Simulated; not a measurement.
**Ionisation of La⁺: one atom, several choices of relativity**

How much does the choice of relativity matter for taking an electron from La⁺? Both La⁺ ([Xe] 5d2) and La²⁺ ([Xe] 5d1) are run for each choice.

Method: Kohn-Sham, PBE, spin-unpolarised, spherical densities. Code: a radial shooting solver on a logarithmic mesh, Libxc functionals.

**1. Starting point**

- element: lanthanum (Z = 57)
- charge: +1
- electrons: 56
- configuration: [Xe] 5d2
- ion: La²⁺, [Xe] 5d1
- choices: non-relativistic; scalar-relativistic; Dirac, 2j+1 shares; Dirac, low j first; scalar-relativistic, finite nucleus; Dirac, 2j+1 shares, finite nucleus; Dirac, c × 0.85; Dirac, c × 1.5; Dirac, c × 0.75

**2. non-relativistic: La⁺**

Input:

```text
Z 57
configuration [Xe] 5d2
relativity non-relativistic
functional pbe,pbe
spin unpolarised
nucleus point
```

**3. non-relativistic: La²⁺**

Input:

```text
Z 57
configuration [Xe] 5d1
relativity non-relativistic
functional pbe,pbe
spin unpolarised
nucleus point
```

**4. scalar-relativistic: La⁺**

Input:

```text
Z 57
configuration [Xe] 5d2
relativity scalar-relativistic
functional pbe,pbe
spin unpolarised
nucleus point
c 137.035999084
```

**5. scalar-relativistic: La²⁺**

Input:

```text
Z 57
configuration [Xe] 5d1
relativity scalar-relativistic
functional pbe,pbe
spin unpolarised
nucleus point
c 137.035999084
```

**6. Dirac, 2j+1 shares: La⁺**

Input:

```text
Z 57
configuration [Xe] 5d2
relativity Dirac
functional pbe,pbe
spin unpolarised
j_filling average
nucleus point
c 137.035999084
```

**7. Dirac, 2j+1 shares: La²⁺**

Changes since step 6:

```diff
@@ -1,3 +1,3 @@
 Z 57
-configuration [Xe] 5d2
+configuration [Xe] 5d1
 relativity Dirac
```

**8. Dirac, low j first: La⁺**

Input:

```text
Z 57
configuration [Xe] 5d2
relativity Dirac
functional pbe,pbe
spin unpolarised
j_filling energy
nucleus point
c 137.035999084
```

**9. Dirac, low j first: La²⁺**

Changes since step 8:

```diff
@@ -1,3 +1,3 @@
 Z 57
-configuration [Xe] 5d2
+configuration [Xe] 5d1
 relativity Dirac
```

**10. scalar-relativistic, finite nucleus: La⁺**

Input:

```text
Z 57
configuration [Xe] 5d2
relativity scalar-relativistic
functional pbe,pbe
spin unpolarised
nucleus finite rms 4.855 fm
c 137.035999084
```

**11. scalar-relativistic, finite nucleus: La²⁺**

Changes since step 10:

```diff
@@ -1,3 +1,3 @@
 Z 57
-configuration [Xe] 5d2
+configuration [Xe] 5d1
 relativity scalar-relativistic
```

**12. Dirac, 2j+1 shares, finite nucleus: La⁺**

Input:

```text
Z 57
configuration [Xe] 5d2
relativity Dirac
functional pbe,pbe
spin unpolarised
j_filling average
nucleus finite rms 4.855 fm
c 137.035999084
```

**13. Dirac, 2j+1 shares, finite nucleus: La²⁺**

Changes since step 12:

```diff
@@ -1,3 +1,3 @@
 Z 57
-configuration [Xe] 5d2
+configuration [Xe] 5d1
 relativity Dirac
```

**14. Dirac, c × 0.85: La⁺**

Input:

```text
Z 57
configuration [Xe] 5d2
relativity Dirac
functional pbe,pbe
spin unpolarised
j_filling average
nucleus point
c 116.4806
```

**15. Dirac, c × 0.85: La²⁺**

Changes since step 14:

```diff
@@ -1,3 +1,3 @@
 Z 57
-configuration [Xe] 5d2
+configuration [Xe] 5d1
 relativity Dirac
```

**16. Dirac, c × 1.5: La⁺**

Input:

```text
Z 57
configuration [Xe] 5d2
relativity Dirac
functional pbe,pbe
spin unpolarised
j_filling average
nucleus point
c 205.554
```

**17. Dirac, c × 1.5: La²⁺**

Changes since step 16:

```diff
@@ -1,3 +1,3 @@
 Z 57
-configuration [Xe] 5d2
+configuration [Xe] 5d1
 relativity Dirac
```

**18. Dirac, c × 0.75: La⁺**

Input:

```text
Z 57
configuration [Xe] 5d2
relativity Dirac
functional pbe,pbe
spin unpolarised
j_filling average
nucleus point
c 102.777
```

**19. Dirac, c × 0.75: La²⁺**

Changes since step 18:

```diff
@@ -1,3 +1,3 @@
 Z 57
-configuration [Xe] 5d2
+configuration [Xe] 5d1
 relativity Dirac
```

What does the calculation give? Wanted: for each run, relativity; E(La⁺); Δ-SCF; −ε(HOMO); <r> HOMO; error.

The runs gave:

```csv
relativity,E(La⁺) (hartree),Δ-SCF (eV),−ε(HOMO) (eV),<r> HOMO (bohr),error (eV)
non-relativistic,-8223.1357,11.202,7.442,2.814,+0.02
scalar-relativistic,-8493.0636,10.820,7.170,2.894,-0.36
"Dirac, 2j+1 shares",-8497.2853,10.814,7.091,2.918,-0.37
"Dirac, low j first",-8497.2937,10.899,7.222,2.873,-0.29
"scalar-relativistic, finite nucleus",-8492.6900,10.820,7.170,2.894,-0.36
"Dirac, 2j+1 shares, finite nucleus",-8496.9100,10.814,7.091,2.918,-0.37
"Dirac, c × 0.85",-8616.9090,10.670,6.966,2.961,-0.51
"Dirac, c × 1.5",-8339.0595,11.028,7.282,2.858,-0.16
"Dirac, c × 0.75",-8749.8762,10.526,6.845,3.007,-0.66
```

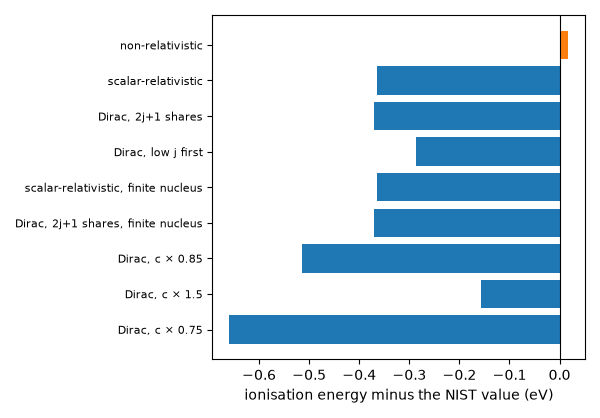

Each choice against the tabulated value.

**Reading.** The NIST Atomic Spectra Database lists 11.185 eV (measured). The smallest miss is that of non-relativistic (+0.02 eV), the largest that of Dirac, 2j+1 shares (-0.37 eV). A non-relativistic run comes nearest only by cancelling errors. Runs with a scaled speed of light are not ranked. The ionisation energies span 0.68 eV, the total energies of La⁺ 14333 eV (scaled speeds of light included): most of the change in the total cancels in the difference. From the non-relativistic level to Dirac, 2j+1 shares, finite nucleus the 1s level goes from -36928 to -38719 eV and the ionisation energy moves by -0.39 eV. Levels marked c × scale the speed of light and are no model of nature. Spin polarisation and multiplet splitting of open shells are left out at every level.

**Sources of the measured values.**

NIST Atomic Spectra Database reports: ionisation energy of La⁺ 11.185 eV.

Run times: 18 timed runs behind this needed 0.09 to 0.14 s of wall time each (median 0.13 s), on one thread (processor not recorded).
